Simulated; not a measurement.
# Single-point calculation, with input and output: SrMg

- system: SrMg (6 atoms in the cell)
- method: DFT r2SCAN, scalar-relativistic, plane waves, PAW, no spin polarisation

The structure derives from a Materials Project entry. Figures and captions count atoms from 1; the log counts them from 0 in places.

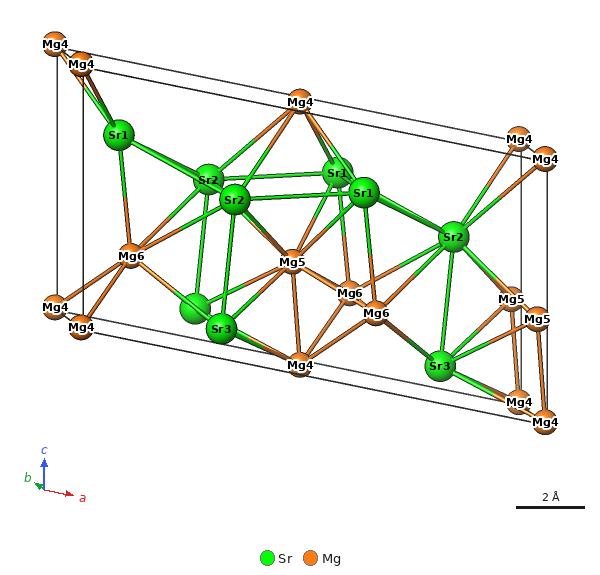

Fig. 1: The structure (ball-and-stick view of the cell 2 times as large as that of the calculation, set on its symmetry axes, seen slightly off an axis; atoms are numbered from 1 in the order of the input). An atom can appear more than once, as a periodic image.

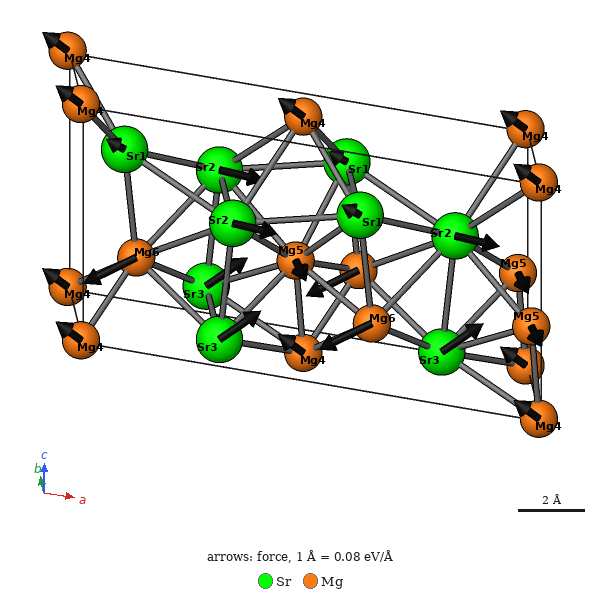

Fig. 2: Forces on the atoms as black arrows (ball-and-stick view of the cell 2 times as large as that of the calculation, set on its symmetry axes, seen at an oblique angle; atoms are numbered from 1 in the order of the input). The largest act on Mg6 (0.15 eV/Å); Sr3 (0.13 eV/Å); Sr2 (0.12 eV/Å); Mg4 (0.08 eV/Å), among others. The geometry is not a stationary point of this energy.

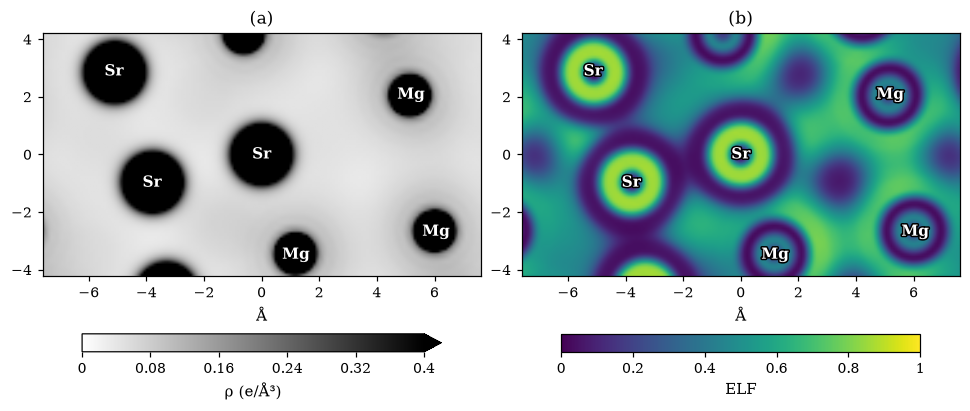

Fig. 3: (a) valence charge density (pseudo); (b) electron localisation function on the (010) plane of the conventional cell. Atoms in the plane: Sr and Mg. Sr–Sr (3.93 Å): ρ at the midpoint is about 0.04 e/Å³; the ELF is about 0.05 at the midpoint; no shared electron pair. Sr–Mg (3.67 Å): the density is about 0.06 e/Å³ at the midpoint; the ELF is about 0.25 at the midpoint; no shared electron pair. Away from the nuclei the density in this plane falls to 0.03 e/Å³ at its lowest.  The strong features right at Sr lie inside the PAW spheres (semicore, d or f shells) and say nothing about bonding. Core electrons are frozen (PAW), so the fields are smoothed inside the atomic spheres.

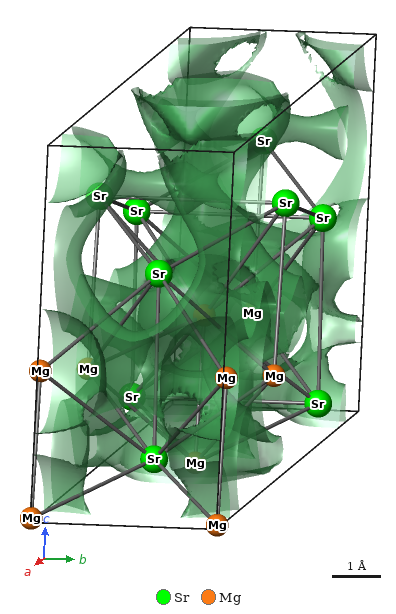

Fig. 4: Isosurface of the electron localisation function at 0.55 (green), seen slightly off an axis. Only the valence region is drawn (cores and ρ < 0.01 e/Å³ removed). Sticks mark near contacts. The outline is the cell set on symmetry axes. Values along the shortest contacts: Mg–Mg (3.13 Å): the ELF peaks at about 0.70 between the atoms. Sr–Mg (3.55 Å): the ELF is about 0.25 at the midpoint (no shared electron pair).

The input and output of the run follow.

The input:
```yaml
crystal:
  lattice:
    - [0.0, -3.999588, 0.0]
    - [-7.248503, 1.999794, 0.0]
    - [1.803953, 0.0, -7.741284]
  atoms:
    - { symbol: Sr, position: [0.604866, 0.209732, 0.7414] }
    - { symbol: Sr, position: [0.326743, 0.653486, 0.614942] }
    - { symbol: Sr, position: [0.297687, 0.595374, 0.113657] }
    - { symbol: Mg, position: [0.995143, 0.990286, 0.009651] }
    - { symbol: Mg, position: [0.978546, 0.957092, 0.395039] }
    - { symbol: Mg, position: [0.630348, 0.260696, 0.291978] }
basis:
  ecutwfc: 500
  fft_grid_basis: typed
kpoints:
  mp_grid: { grid: [10, 10, 6] }
hamiltonian:
  xc: r2scan
  pseudopotentials: { kind: paw }
scf:
  occupations: { method: gaussian, width: 0.05 }
output:
  forces: true
  stress: true
  eigenvalues: true
  bader: true
  write_density: true
  volumetric_format: npy
  elf: true
```

Launch command:
```bash
dft run input.yaml --threads 2 --pin off --max-ram 4096MiB --backend cpu --events-out ev --progress --plain --runs-dir out
```

Log:
```
Engine: dft, aarch64-unknown-linux-gnu
Pseudopotentials: kind: paw
Pseudopotential: Sr, paw, valence charge 10, recommended cutoff 500 eV (meta_gga), Sr.paw
Pseudopotential: Mg, paw, valence charge 10, recommended cutoff 500 eV (meta_gga), Mg.paw
Functional definition: r2SCAN
  parameter k0 = 0.174
  parameter k1 = 0.065
  parameter a1 = 4.9479
  exchange = r2scan_x(k0 = k0, k1 = k1, a1 = a1)
  correlation = r2scan_c
Crystal: 6 atoms, lattice volume = 224.428 Å³
Basis set: ecut = 500 eV, 5719 PW (Γ), exchange–correlation on 120×240×240 points (64 copies of the dense FFT grid, shifted against one another)
Bands: 36, of which v1, the nominal top of the filled ones, is band 30 counted from 1 (29 counted from 0)
Symmetry: 2 space group operations
Space group: Cm (ITA 8), of the structure as read, at distance tolerance 6.1e-5 Å
k-points: 172 of 600 (time reversal used)
Non-local potential: Sr, projectors of the file, l = 0: 3, l = 1: 2, l = 2: 2
Non-local potential: Mg, projectors of the file, l = 0: 3, l = 1: 2, l = 2: 1
PAW form: soft (Blöchl's): semilocal exchange-correlation on the pseudo side does not see the compensation charge
PAW frozen core: Sr, regenerated for the run's functional (the file was generated under x = pbe(κ = 0.804, μ = 0.2195149727645171), c = pbe(β = 0.06672455060314922))
PAW frozen core: Mg, regenerated for the run's functional (the file was generated under x = pbe(κ = 0.804, μ = 0.2195149727645171), c = pbe(β = 0.06672455060314922))
PAW one-centre angular grid: Sr, 302 points (default); XC on 160 Gauss nodes
PAW one-centre angular grid: Mg, 302 points (default); XC on 224 Gauss nodes
Initial density: superposition of atomic densities (neutral atoms: chi_scale 0, normalization atom), corrected by the library's trained network
Initial wavefunctions: pseudopotential atomic-orbital guess
Functional: x = r2scan, c = r2scan; τ floored in thin density (d = 2e-4 eV/Å³)
SCF iter   1: F=—  HF=-16444.351675 eV  |F-HF|=—  |Δ(HF+E_count)|=         —  Δρ=4.91e-3  dr2=9.02e-2  dr2_τ=9.33e-3  ethr=1.77e-3  ⟨swp⟩=11.2  Hψ=33326  notcnv=0
preconditioner: auto → Kerker (q_TF=auto, 2.190 Å⁻¹)  [metal: Δε(μ)=0.008 eV  Ē_g=3.087 eV  σ=0.050 eV  W_gap=0.09  n_scr=42 (ndim 8)  ℏωp=8.6 eV  f_vac=0.000  D(μ)=5.36/eV (n_scr^D=34)]
SCF iter   2: F=—  HF=-16444.454928 eV  |F-HF|=—  |Δ(HF+E_count)|=   1.03e-1  Δρ=2.59e-3  dr2=3.55e-2  dr2_τ=4.53e-4  ethr=1.50e-4  ⟨swp⟩=2.4  Hψ=11818  notcnv=0  defer=188
SCF iter   3: F=—  HF=-16444.454425 eV  |F-HF|=—  |Δ(HF+E_count)|=   5.03e-4  Δρ=7.46e-4  dr2=4.01e-3  dr2_τ=8.73e-5  ethr=5.92e-5  ⟨swp⟩=2.9  Hψ=9914  notcnv=0  defer=188
SCF iter   4: F=—  HF=-16444.454480 eV  |F-HF|=—  |Δ(HF+E_count)|=   5.51e-5  Δρ=1.82e-4  dr2=1.55e-4  dr2_τ=1.22e-5  ethr=6.68e-6  ⟨swp⟩=2.4  Hψ=8579  notcnv=0  defer=188
SCF iter   5: F=—  HF=-16444.454488 eV  |F-HF|=—  |Δ(HF+E_count)|=   7.69e-6  Δρ=8.05e-5  dr2=2.95e-5  dr2_τ=3.56e-7  ethr=2.59e-7  ⟨swp⟩=2.0  Hψ=10841  notcnv=0  defer=188
SCF iter   6: F=—  HF=-16444.454514 eV  |F-HF|=—  |Δ(HF+E_count)|=   2.66e-5  Δρ=2.21e-5  dr2=1.80e-6  dr2_τ=3.42e-8  ethr=4.91e-8  ⟨swp⟩=2.0  Hψ=10872  notcnv=0  defer=188
SCF iter   7: F=—  HF=-16444.454514 eV  |F-HF|=—  |Δ(HF+E_count)|=   6.52e-8  Δρ=7.13e-6  dr2=2.47e-7  dr2_τ=4.31e-9  ethr=3.01e-9  ⟨swp⟩=2.0  Hψ=10860  notcnv=0  defer=188
SCF iter   8: F=-16444.454514 eV  HF=-16444.454514 eV  |F-HF|=7.24e-10  |Δ(HF+E_count)|=   4.36e-8  Δρ=1.96e-6  dr2=1.59e-8  dr2_τ=3.77e-10  ethr=1.67e-10  ⟨swp⟩=11.6  Hψ=30625  notcnv=0
SCF 1 converged in 8 iterations: F = -16444.454514 eV  dr2 = 1.59e-8
  greatest PAW one-centre occupation: 1.000 electrons in one spin orbital (limit 2), on the Mg atom at site 4 (counted from 0), in its partial waves of l = 0
SCF converged after 8 iterations
Free energy (F): -16444.454514 eV
Harris-Foulkes:  -16444.454514 eV  (|F-HF|=7.24e-10)
Internal energy: -16444.448199 eV  (E = F + TS)
E sigma→0 (E₀):  -16444.451357 eV
Entropy (-TS):   -0.006315 eV (-1.052 meV/atom)
Fermi energy:    5.372844 eV
--- Per-component energies (eV) ---
  E_band       = -1534.275245
  E_kinetic    = 950.597835
  E_local      = -7559.535097  (includes V_loc(G=0)·N_el)
  E_nonlocal   = 893.716403
  E_hartree    = 2520.091033
  E_xc         = -562.789964
  E_vxc        = -637.876300  (∫ρ·V_xc dr)
  E_paw        = -9036.697704  (= ΣΔE_a)
  E_vpaw       = -256.743075  (= ΣTr[D̂ρ^β])
  E_aug_tail   = -0.000006  (compensation charges beyond the density's cutoff)
  E_vtau       = 35.384613  (kinetic-family band-sum trace: ∫τ·v_τ [+ j·A + Jᵃ·Aᵃ] dr)
  E_ewald      = -3649.313966
  E_core_change = -0.516734  (= ΣΔE_core)
  E_smearing   = -0.006315  (= −TS)
  E_closure    = 0.000000  (closes the sum)
  Σ components = -16444.454514   (vs F -16444.454514, Δ=0.00e0)
--- Forces (eV/Å), atoms counted from 1 ---
  atom   1  Sr     0.05229576     0.00000000    -0.01893699
  atom   2  Sr    -0.11585469    -0.00000000     0.00786705
  atom   3  Sr    -0.08433773    -0.00000000    -0.09449131
  atom   4  Mg     0.07386116     0.00000000    -0.03784160
  atom   5  Mg    -0.03901500     0.00000000     0.05081491
  atom   6  Mg     0.11303027    -0.00000000     0.09258909
  max |Σ_I F_I| component: 2.02e-5 eV/Å
--- Stress (GPa, compression-positive) ---
       -0.239300       0.000000      -0.684820
        0.000000       0.143453      -0.000000
       -0.684820      -0.000000       0.276288
  P = ⅓ Tr σ = 0.0601 GPa (0.601 kbar)
--- Band table (eV; the first three rows and the last of 172) ---
  k-point 0: bands = ["-73.7088", "-73.6991", "-73.5414", "-38.8140", "-38.8066", "-38.7993", "-38.7985", "-38.7976", "-38.7873", "-38.6457", "-38.6373", "-38.6343", "-32.2742", "-32.1398", "-32.0698", "-13.7558", "-13.7028", "-13.5531", "-13.5397", "-13.4996", "-13.4435", "-13.4285", "-13.4272", "-13.3655", "0.0440", "2.8081", "2.9937", "3.5250", "3.8493", "4.7724", "5.3943", "6.5352", "6.8093", "6.9190", "7.6803", "7.9717"]
  k-point 1: bands = ["-73.7088", "-73.6991", "-73.5414", "-38.8140", "-38.8066", "-38.7993", "-38.7985", "-38.7976", "-38.7873", "-38.6457", "-38.6373", "-38.6343", "-32.2741", "-32.1399", "-32.0698", "-13.7465", "-13.7002", "-13.5529", "-13.5453", "-13.5071", "-13.4433", "-13.4284", "-13.4275", "-13.3654", "0.1122", "2.2372", "3.3282", "3.6882", "3.9905", "4.7442", "5.5086", "6.2147", "6.7943", "7.1877", "7.6021", "7.8148"]
  k-point 2: bands = ["-73.7088", "-73.6991", "-73.5414", "-38.8140", "-38.8066", "-38.7993", "-38.7985", "-38.7976", "-38.7873", "-38.6457", "-38.6373", "-38.6343", "-32.2740", "-32.1401", "-32.0698", "-13.7283", "-13.6892", "-13.5654", "-13.5525", "-13.5184", "-13.4430", "-13.4280", "-13.4280", "-13.3653", "0.2873", "1.6784", "3.3881", "3.7920", "4.4593", "4.8976", "5.4733", "6.0877", "6.5998", "7.0556", "7.6514", "7.8548"]
  k-point 171: bands = ["-73.7087", "-73.6991", "-73.5413", "-38.8152", "-38.8065", "-38.8019", "-38.7984", "-38.7950", "-38.7881", "-38.6456", "-38.6383", "-38.6342", "-32.2624", "-32.1278", "-32.0582", "-13.7568", "-13.7087", "-13.6615", "-13.6343", "-13.5726", "-13.4968", "-13.4711", "-13.4568", "-13.4233", "2.5330", "2.8845", "3.9838", "4.2618", "4.8304", "5.0519", "5.2145", "5.4030", "5.9239", "6.2978", "6.6763", "7.0620"]
--- Bader charges: 6 sites ---
  site symbol  charge [e]  shift [e] shared [e]
     0     Sr      0.8482     0.0000     0.7581
     1     Sr      1.0047     0.0000     0.9592
     2     Sr      1.0359     0.0000     0.9653
     3     Mg     -1.0046     0.0000    -1.0046
     4     Mg     -1.0160     0.0000    -1.0160
     5     Mg     -0.6620     0.0000    -0.6620
  maxima off the nuclei: 1, with 0.2062 electrons
  on the straight line to a nucleus their density falls by 5.8e-3 of itself; PAW files or a low cutoff
  can make one that falls by little (a run on other files and one at a higher cutoff tell): if they did, read the shared
  charge, to which what the maxima have on the atom's side is counted
  estimated error of the sums over rays = 6.5e-4 e
```

Summary:

| quantity | value |
| --- | --- |
| outcome | converged |
| space group (tolerance 0.01 Å) | Cm (8) |
| electrons treated | 60 |
| free energy | −16444.4545 eV |
| Fermi energy | 5.373 eV |
| gap on the k-point mesh | none (metallic) |
| pressure | 0.06 GPa |
| largest force (length of the vector) | 0.146 eV/Å |
| hardware | 2 threads of Arm Neoverse N1, 98 GiB of memory available, shared host |
| wall time | 5.3 min (CPU time 11 min) |
| peak memory | 1.6 GiB |
